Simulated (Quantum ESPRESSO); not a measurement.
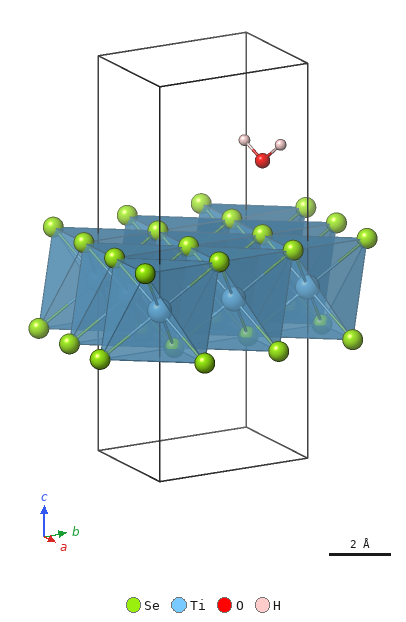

Fig. 1: The structure as given in the input (polyhedral view of the cell of the calculation, with the vacuum cut short, seen slightly off an axis; polyhedra are completed across the faces of the cell). An atom can appear more than once, as a periodic image.

**Geometry relaxation of Ti₄H₂Se₈O (part 1 of 3)**

- system: Ti₄H₂Se₈O (slab, 15 atoms in the cell)
- method: Kohn-Sham DFT of a periodic cell, RPBE with D3, GBRV 1.5 PBE, no spin polarisation (Quantum ESPRESSO 7.5)

The structure derives from an entry of the Crystallography Open Database.

### What the program printed
```
This program is part of the open-source Quantum ESPRESSO suite
     for quantum simulation of materials; please cite
         "P. Giannozzi et al., J. Phys.:Condens. Matter 21 395502 (2009);
         "P. Giannozzi et al., J. Phys.:Condens. Matter 29 465901 (2017);
         "P. Giannozzi et al., J. Chem. Phys. 152 154105 (2020);
          URL
     in publications or presentations arising from this work. More details at

     Presently no symmetry can be used with electric field

     IMPORTANT: XC functional enforced from input :
     Exchange-correlation= RPBE
                           (   1   4  44   4   0   0   0)
     Any further DFT definition will be discarded
     Please, verify this is what you really want

     Subspace diagonalization in iterative solution of the eigenvalue problem:
     a serial algorithm will be used

     --------------------
     sticks:   dense  smooth     PW     G-vecs:    dense   smooth      PW
     Min         613     488    142                75543    54105    8386
     Max         614     490    144                75552    54114    8391
     Sum        2455    1957    571               302195   216441   33551

     Using Slab Decomposition

     bravais-lattice index     =            0
     lattice parameter (alat)  =       8.0000  a.u.
     unit-cell volume          =    6334.0859 (a.u.)^3
     number of atoms/cell      =           15
     number of atomic types    =            4
     number of electrons       =       104.00
     number of Kohn-Sham states=           67
     kinetic-energy cutoff     =      40.0000  Ry
     charge density cutoff     =     200.0000  Ry
     scf convergence threshold =      3.0E-07
     mixing beta               =       0.3000
     number of iterations used =            8  local-TF  mixing
     energy convergence thresh.=      1.0E-04
     force convergence thresh. =      2.0E-03
     Exchange-correlation= RPBE
                           (   1   4  44   4   0   0   0)
     nstep                     =           50

     celldm(1)=   8.000000  celldm(2)=   0.000000  celldm(3)=   0.000000
     celldm(4)=   0.000000  celldm(5)=   0.000000  celldm(6)=   0.000000

     crystal axes: (cart. coord. in units of alat)
               a(1) = (   1.670519  -0.000000   0.000000 )
               a(2) = (  -0.835259   1.446712   0.000000 )
               a(3) = (   0.000000   0.000000   5.118947 )

     reciprocal axes: (cart. coord. in units 2 pi/alat)
               b(1) = (  0.598616  0.345611 -0.000000 )
               b(2) = (  0.000000  0.691223 -0.000000 )
               b(3) = ( -0.000000 -0.000000  0.195353 )

     PseudoPot. # 1 for O  read from file:
     o_pbe_v1.2.uspp.F.UPF
     Pseudo is Ultrasoft + core correction, Zval =  6.0
     Generated by new atomic code, or converted to UPF format
     Using radial grid of  737 points,  5 beta functions with:
                l(1) =   0
                l(2) =   0
                l(3) =   1
                l(4) =   1
                l(5) =   2
     Q(r) pseudized with  8 coefficients,  rinner =    0.900   0.900   0.900
                                                       0.900   0.900

     PseudoPot. # 2 for H  read from file:
     h_pbe_v1.4.uspp.F.UPF
     Pseudo is Ultrasoft, Zval =  1.0
     Generated by new atomic code, or converted to UPF format
     Using radial grid of  615 points,  2 beta functions with:
                l(1) =   0
                l(2) =   0
     Q(r) pseudized with  8 coefficients,  rinner =    0.700

     PseudoPot. # 3 for Se read from file:
     se_pbe_v1.uspp.F.UPF
     Pseudo is Ultrasoft + core correction, Zval =  6.0
     Generated by new atomic code, or converted to UPF format
     Using radial grid of  877 points,  6 beta functions with:
                l(1) =   0
                l(2) =   0
                l(3) =   1
                l(4) =   1
                l(5) =   2
                l(6) =   2
     Q(r) pseudized with  8 coefficients,  rinner =    1.300   1.300   1.300
                                                       1.300   1.300

     PseudoPot. # 4 for Ti read from file:
     ti_pbe_v1.4.uspp.F.UPF
     Pseudo is Ultrasoft + core correction, Zval = 12.0
     Generated by new atomic code, or converted to UPF format
     Using radial grid of  851 points,  6 beta functions with:
                l(1) =   0
                l(2) =   0
                l(3) =   1
                l(4) =   1
                l(5) =   2
                l(6) =   2
     Q(r) pseudized with  6 coefficients,  rinner =    1.000   1.000   1.000
                                                       1.000   1.000

     atomic species   valence    mass     pseudopotential
     O                 6.00    15.99900     O ( 1.00)
     H                 1.00     1.00800     H ( 1.00)
     Se9               6.00    78.97100     Se( 1.00)
     Ti9              12.00    47.86700     Ti( 1.00)

     No symmetry found

   Cartesian axes

     site n.     atom                  positions (alat units)
         1        Se9    tau(   1) = (   0.4176297   0.2411186   1.8897261  )
         2        Se9    tau(   2) = (   0.0000000   0.9644744   1.8897261  )
         3        Se9    tau(   3) = (   1.2528891   0.2411186   1.8897261  )
         4        Se9    tau(   4) = (   0.8352594   0.9644744   1.8897261  )
         5        Ti9    tau(   5) = (   0.0000000   0.0000000   2.2516608  )
         6        Ti9    tau(   6) = (  -0.4176297   0.7233558   2.2516608  )
         7        Ti9    tau(   7) = (   0.8352594   0.0000000   2.2516608  )
         8        Ti9    tau(   8) = (   0.4176297   0.7233558   2.2516608  )
         9        Se9    tau(   9) = (   0.0000000   0.4822372   2.6135955  )
        10        Se9    tau(  10) = (  -0.4176297   1.2055931   2.6135955  )
        11        Se9    tau(  11) = (   0.8352594   0.4822372   2.6135955  )
        12        Se9    tau(  12) = (   0.4176297   1.2055931   2.6135955  )
        13        O      tau(  13) = (   0.4176297   1.2055931   3.1946863  )
        14        H      tau(  14) = (   0.2621819   1.1053425   3.3378803  )
        15        H      tau(  15) = (   0.5730774   1.3058436   3.3378803  )

     --------------------------------------------
     DFT-D3 Dispersion Correction (3-body terms):
     --------------------------------------------
       Reference C6 values for interpolation:

         atom   Coordination number   C6
         H          0.912             6.05
         H          0.000            15.18
         O          0.000            31.01
         O          0.993            25.63
         O          1.989            20.74
         Ti9        0.000          2723.84
         Ti9        1.830           604.00
         Ti9        3.868           643.18
         Se9        0.000           427.35
         Se9        0.990           427.57
         Se9        1.981           421.05

       Values used:

         atom   Coordination number  R0_AB[au]  C6      C8
         Se9        3.424            3.332    421.05  29958.36
         Se9        3.424            3.332    421.05  29958.36
         Se9        3.424            3.332    421.05  29958.36
         Se9        3.424            3.332    421.05  29958.36
         Ti9        7.185            3.557    643.18  76289.64
         Ti9        7.185            3.557    643.18  76289.64
         Ti9        7.185            3.557    643.18  76289.64
         Ti9        7.185            3.557    643.18  76289.64
         Se9        3.426            3.332    421.05  29958.36
         Se9        3.426            3.332    421.05  29958.36
         Se9        3.426            3.332    421.05  29958.36
         Se9        3.697            3.332    421.05  29958.36
         O          2.255            2.345     20.75    418.78
         H          0.992            2.062      6.19     74.81
         H          0.992            2.062      6.19     74.81

         Molecular C6 ( Ry / a.u.^6 ) =     75070.39

     number of k points=     4  Methfessel-Paxton smearing, width (Ry)=  0.0073
                       cart. coord. in units 2pi/alat
        k(    1) = (   0.0000000   0.0000000   0.0000000), wk =   0.5000000
        k(    2) = (   0.0000000  -0.3456114   0.0000000), wk =   0.5000000
        k(    3) = (  -0.2993082  -0.1728057   0.0000000), wk =   0.5000000
        k(    4) = (  -0.2993082  -0.5184171   0.0000000), wk =   0.5000000

     Dense  grid:   302195 G-vectors     FFT dimensions: (  64,  64, 192)

     Smooth grid:   216441 G-vectors     FFT dimensions: (  54,  54, 180)
     Real space treatment of Q(r)

     Initializing real-space augmentation for DENSE grid
     Message from routine real_space_q:
     integrated real space q too different from target q
     Largest difference:   0.002143 for atom type # 1

     Initial potential from superposition of free atoms

     starting charge      99.9992, renormalised to     104.0000

     negative rho (up, down):  1.622E-02 0.000E+00

     Adding external electric field

     Computed dipole along edir(3) :
        Dipole               -2.5061 Ry au,         -6.3699 Debye
        Dipole field         -0.0050 Ry au,

        Potential amp.        0.3884 Ry
        Total length         39.0637 bohr

     Starting wfcs are   78 randomized atomic wfcs

     Self-consistent Calculation

     iteration #  1     ecut=    40.00 Ry     beta= 0.30
     Davidson diagonalization with overlap
     ethr =  1.00E-02,  avg # of iterations =  2.0

     negative rho (up, down):  9.232E-03 0.000E+00

     Adding external electric field

     Computed dipole along edir(3) :
        Dipole               -2.4496 Ry au,         -6.2263 Debye
        Dipole field         -0.0049 Ry au,

        Potential amp.        0.3797 Ry
        Total length         39.0637 bohr

     total energy              =    -862.51976388 Ry
     estimated scf accuracy    <      22.66390517 Ry

     iteration #  2     ecut=    40.00 Ry     beta= 0.30
     Davidson diagonalization with overlap
     ethr =  1.00E-02,  avg # of iterations =  1.5

     negative rho (up, down):  7.117E-03 0.000E+00

     Adding external electric field

     Computed dipole along edir(3) :
        Dipole               -2.4388 Ry au,         -6.1988 Debye
        Dipole field         -0.0048 Ry au,

        Potential amp.        0.3780 Ry
        Total length         39.0637 bohr

     total energy              =    -862.76219073 Ry
     estimated scf accuracy    <       4.05759513 Ry

     iteration #  3     ecut=    40.00 Ry     beta= 0.30
     Davidson diagonalization with overlap
     ethr =  3.90E-03,  avg # of iterations =  2.0

     negative rho (up, down):  4.913E-03 0.000E+00

     Adding external electric field

     Computed dipole along edir(3) :
        Dipole               -2.3923 Ry au,         -6.0805 Debye
        Dipole field         -0.0047 Ry au,

        Potential amp.        0.3708 Ry
        Total length         39.0637 bohr

     total energy              =    -862.45220873 Ry
     estimated scf accuracy    <       2.29276371 Ry

     iteration #  4     ecut=    40.00 Ry     beta= 0.30
     Davidson diagonalization with overlap
     ethr =  2.20E-03,  avg # of iterations =  2.0

     negative rho (up, down):  5.066E-03 0.000E+00

     Adding external electric field

     Computed dipole along edir(3) :
        Dipole               -2.4058 Ry au,         -6.1150 Debye
        Dipole field         -0.0048 Ry au,

        Potential amp.        0.3729 Ry
        Total length         39.0637 bohr

     total energy              =    -862.83193612 Ry
     estimated scf accuracy    <       6.35167040 Ry

     iteration #  5     ecut=    40.00 Ry     beta= 0.30
     Davidson diagonalization with overlap
     ethr =  2.20E-03,  avg # of iterations =  1.0

     negative rho (up, down):  4.774E-03 0.000E+00

     Adding external electric field

     Computed dipole along edir(3) :
        Dipole               -2.3655 Ry au,         -6.0126 Debye
        Dipole field         -0.0047 Ry au,

        Potential amp.        0.3667 Ry
        Total length         39.0637 bohr

     total energy              =    -862.61367113 Ry
     estimated scf accuracy    <       7.26105225 Ry

     iteration #  6     ecut=    40.00 Ry     beta= 0.30
     Davidson diagonalization with overlap
     ethr =  2.20E-03,  avg # of iterations =  1.0

     negative rho (up, down):  5.474E-03 0.000E+00

     Adding external electric field

     Computed dipole along edir(3) :
        Dipole               -2.2614 Ry au,         -5.7479 Debye
        Dipole field         -0.0045 Ry au,

        Potential amp.        0.3505 Ry
        Total length         39.0637 bohr

     total energy              =    -862.44899519 Ry
     estimated scf accuracy    <       2.47305300 Ry

     iteration #  7     ecut=    40.00 Ry     beta= 0.30
     Davidson diagonalization with overlap
     ethr =  2.20E-03,  avg # of iterations =  1.5

     negative rho (up, down):  5.910E-03 0.000E+00

     Adding external electric field

     Computed dipole along edir(3) :
        Dipole               -2.1711 Ry au,         -5.5185 Debye
        Dipole field         -0.0043 Ry au,

        Potential amp.        0.3365 Ry
        Total length         39.0637 bohr

     total energy              =    -862.56298350 Ry
     estimated scf accuracy    <       0.26310046 Ry

     iteration #  8     ecut=    40.00 Ry     beta= 0.30
     Davidson diagonalization with overlap
     ethr =  2.53E-04,  avg # of iterations =  2.0

     negative rho (up, down):  6.815E-03 0.000E+00

     Adding external electric field

     Computed dipole along edir(3) :
        Dipole               -1.9506 Ry au,         -4.9578 Debye
        Dipole field         -0.0039 Ry au,

        Potential amp.        0.3023 Ry
        Total length         39.0637 bohr

     total energy              =    -862.54014897 Ry
     estimated scf accuracy    <       0.17952314 Ry

     iteration #  9     ecut=    40.00 Ry     beta= 0.30
     Davidson diagonalization with overlap
     ethr =  1.73E-04,  avg # of iterations =  2.0

     negative rho (up, down):  8.027E-03 0.000E+00

     Adding external electric field

     Computed dipole along edir(3) :
        Dipole               -1.5074 Ry au,         -3.8315 Debye
        Dipole field         -0.0030 Ry au,

        Potential amp.        0.2337 Ry
        Total length         39.0637 bohr

     total energy              =    -862.51961830 Ry
     estimated scf accuracy    <       0.11601499 Ry

     iteration # 10     ecut=    40.00 Ry     beta= 0.30
     Davidson diagonalization with overlap
     ethr =  1.12E-04,  avg # of iterations =  3.0

     negative rho (up, down):  6.421E-03 0.000E+00

     Adding external electric field

     Computed dipole along edir(3) :
        Dipole               -1.4492 Ry au,         -3.6835 Debye
        Dipole field         -0.0029 Ry au,

        Potential amp.        0.2246 Ry
        Total length         39.0637 bohr

     total energy              =    -862.51966259 Ry
     estimated scf accuracy    <       0.15716016 Ry

[... 173 further cycles ...]
     iteration #  2     ecut=    40.00 Ry     beta= 0.30
     Davidson diagonalization with overlap
     ethr =  3.96E-08,  avg # of iterations =  1.0

     negative rho (up, down):  1.424E-02 0.000E+00

     Adding external electric field

     Computed dipole along edir(3) :
        Dipole                0.6778 Ry au,          1.7229 Debye
        Dipole field          0.0013 Ry au,

        Potential amp.       -0.1051 Ry
        Total length         39.0637 bohr

     total energy              =    -862.51576318 Ry
     estimated scf accuracy    <       0.00002382 Ry

     iteration #  3     ecut=    40.00 Ry     beta= 0.30
     Davidson diagonalization with overlap
     ethr =  2.29E-08,  avg # of iterations =  3.0

     negative rho (up, down):  1.425E-02 0.000E+00

     Adding external electric field

     Computed dipole along edir(3) :
        Dipole                0.6781 Ry au,          1.7236 Debye
        Dipole field          0.0013 Ry au,

        Potential amp.       -0.1051 Ry
        Total length         39.0637 bohr

     total energy              =    -862.51576141 Ry
     estimated scf accuracy    <       0.00000065 Ry
```

Run time: the RPBE+D3 relaxation behind this (15 atoms in its input) took 11 min of wall time on 4 MPI ranks of Intel Xeon Platinum 8488C (Sapphire Rapids). The command was `OMP_NUM_THREADS=1 mpirun -n 4 pw.x -in pw.in > pw.out`. The host was shared, so the time is rough.
